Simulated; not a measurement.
**Run report: C₁₁H₁₄Zr, single-point calculation**

System: C₁₁H₁₄Zr.
Method: RKS PBE0-D4/def2-TZVP.

The geometry comes from this level: r2SCAN-D4/def2-SVP.

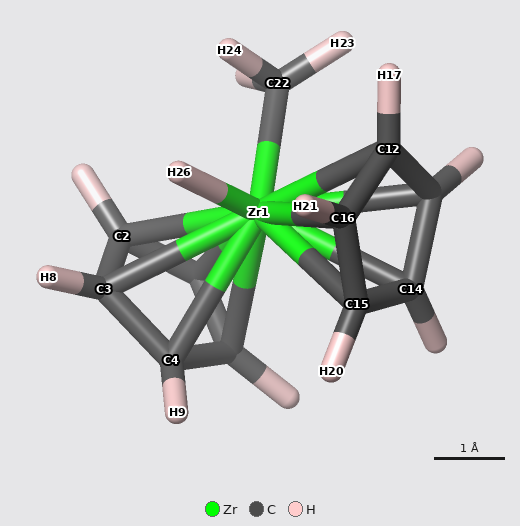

Figure 1. The structure as given in the input (stick view, seen at a tilt; atoms are numbered from 1 in the order of the input). Sticks mark near contacts.

## Input file
```yaml
crystal:
  periodic: [false, false, false]
  atoms:
    - {symbol: Zr, position_ang: [0.320429, -0.091892, 0.012463]}
    - {symbol: C, position_ang: [0.511396, 0.239576, 2.514424]}
    - {symbol: C, position_ang: [0.148144, -1.121226, 2.318321]}
    - {symbol: C, position_ang: [-1.150130, -1.142817, 1.743676]}
    - {symbol: C, position_ang: [-1.593931, 0.205494, 1.599627]}
    - {symbol: C, position_ang: [-0.566920, 1.057401, 2.085088]}
    - {symbol: H, position_ang: [1.463085, 0.595769, 2.912791]}
    - {symbol: H, position_ang: [0.756769, -1.990424, 2.563929]}
    - {symbol: H, position_ang: [-1.715823, -2.036172, 1.474038]}
    - {symbol: H, position_ang: [-2.563596, 0.524717, 1.214544]}
    - {symbol: H, position_ang: [-0.591483, 2.147459, 2.103223]}
    - {symbol: C, position_ang: [0.662119, -0.193713, -2.494572]}
    - {symbol: C, position_ang: [-0.361882, 0.763024, -2.273835]}
    - {symbol: C, position_ang: [-1.477507, 0.086488, -1.713287]}
    - {symbol: C, position_ang: [-1.145946, -1.298226, -1.614221]}
    - {symbol: C, position_ang: [0.173755, -1.471768, -2.105645]}
    - {symbol: H, position_ang: [1.660311, 0.015674, -2.883761]}
    - {symbol: H, position_ang: [-0.295466, 1.832471, -2.473510]}
    - {symbol: H, position_ang: [-2.433249, 0.539278, -1.445574]}
    - {symbol: H, position_ang: [-1.799765, -2.087302, -1.240098]}
    - {symbol: H, position_ang: [0.718756, -2.412583, -2.169243]}
    - {symbol: C, position_ang: [1.654858, 1.701447, -0.067315]}
    - {symbol: H, position_ang: [1.822973, 2.259551, -1.000588]}
    - {symbol: H, position_ang: [2.509422, 0.973262, 0.019772]}
    - {symbol: H, position_ang: [1.749111, 2.389684, 0.785565]}
    - {symbol: H, position_ang: [1.544572, -1.485190, 0.134190]}
basis:
  gaussian: {orbitals: def2-TZVP, initial_orbitals: start.molden}
hamiltonian: {xc: pbe0, dispersion: d4}
scf: {omitted_lower_state_checks: [starts]}
output: {orbitals: {seedname: orbitals}}
```

Hardware: 4 threads of Arm Neoverse V2, 23 GiB of memory available, shared host.

Run as:
```bash
dft run in.yaml --threads 4 --pin off --events-out ev --progress --plain --max-ram 6963MiB
```

## The program's output
```
Functional definition: PBE0
  name "PBE0"
  cite "Adamo & Barone, J. Chem. Phys. 110, 6158 (1999) doi:10.1063/1.478522"
  cite "Perdew, Burke & Ernzerhof, Phys. Rev. Lett. 77, 3865 (1996) doi:10.1103/PhysRevLett.77.3865"
  parent pbe
  parameter a = 0.25
  parameter kappa = 0.804
  parameter beta = 0.06672455060314922
  exchange = (1 - a)*pbe_x(kappa = kappa, mu = beta*pi^2/3) + a*exact_x
  correlation = pbe_c(beta = beta)
these checks for a lower state are left out or cut short: starts
2995 factors; their error is unknown
mean field evaluation 1: about -12901.4186 eV, gradient 1.5e2 eV
mean field evaluation 2: about -12906.9262 eV, gradient 4.6e0 eV
mean field evaluation 4: about -12906.9477 eV, gradient 8.3e-1 eV
mean field evaluation 8: about -12906.9488 eV, gradient 1.8e-5 eV
mean field -12906.94875476 eV, -474.3216180935 hartree, gradient 1.8e-5 eV, S^2 0.000000; 0 other end points of the search recorded, 0 dependent functions left out
reference -12906.94880687 eV, -474.3216200083 hartree; 46, 46 occupied and 419, 419 virtual orbitals, 2995 factors
Total energy: -12907.66009369 eV, -474.3477593169 hartree
Checks for a lower state left out: starts
```

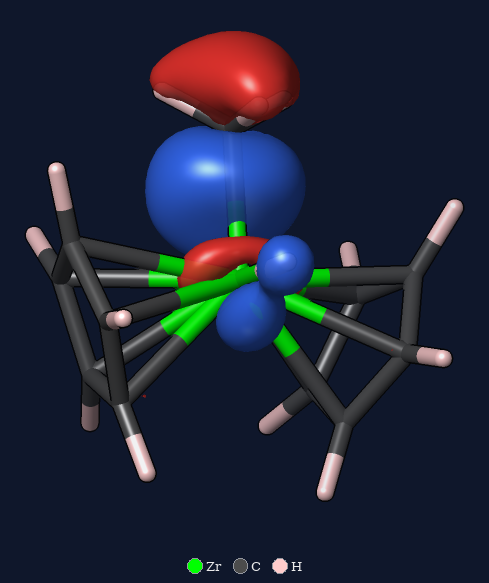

Figure 2. One frontier orbital at ±0.15 Å⁻³ᐟ² (red and blue are the two phases), seen at a tilt. The HOMO, at −6.78 eV. It lies mainly on C22 (45 %) and Zr1 (25 %).

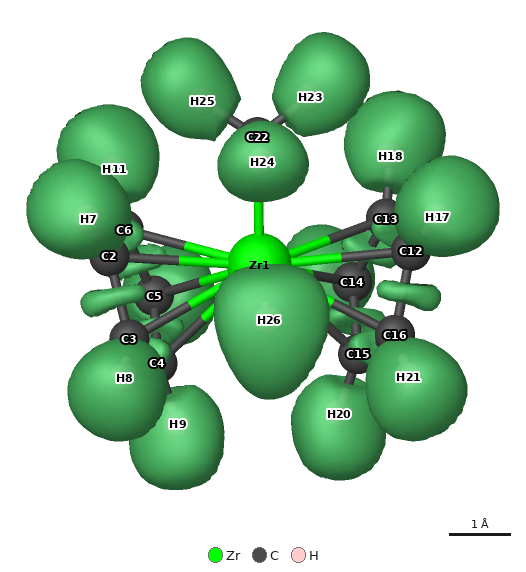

Figure 3. Isosurface of the ELF at 0.85 (green), seen at a tilt. Only the valence region is drawn (cores and ρ < 0.01 e/Å³ removed). Along the contacts the grid gives the following. C–C (1.42 Å): the ELF peaks at about 0.95 between the atoms (a shared electron pair). C–Zr (2.24 Å): the ELF peaks at about 0.90 in the valence shell of C, 0.7 Å from its nucleus, and is about 0.45 at the midpoint.

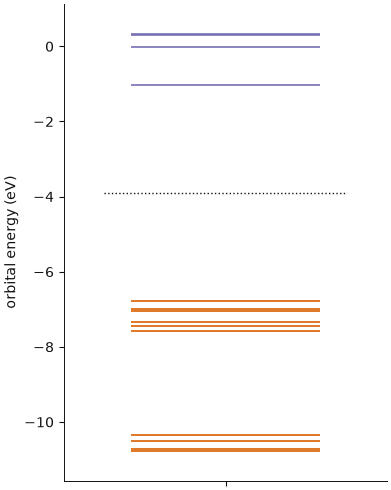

Figure 4. Orbital energies near the frontier; the dotted line parts filled from empty levels, and levels within 0.02 eV of each other stand side by side. Highest filled −6.78 eV, lowest empty −1.04 eV, 5.74 eV apart.

## Key numbers

- outcome: converged
- total energy: −12907.6601 eV
- mean-field energy: −12906.9488 eV
- dispersion energy: −0.7113 eV
- SCF solution under orbital rotations: stable
- HOMO: −6.78 eV
- LUMO: −1.04 eV
- wall time: 28 s (CPU time 1.8 min)
- peak memory: 2.5 GiB
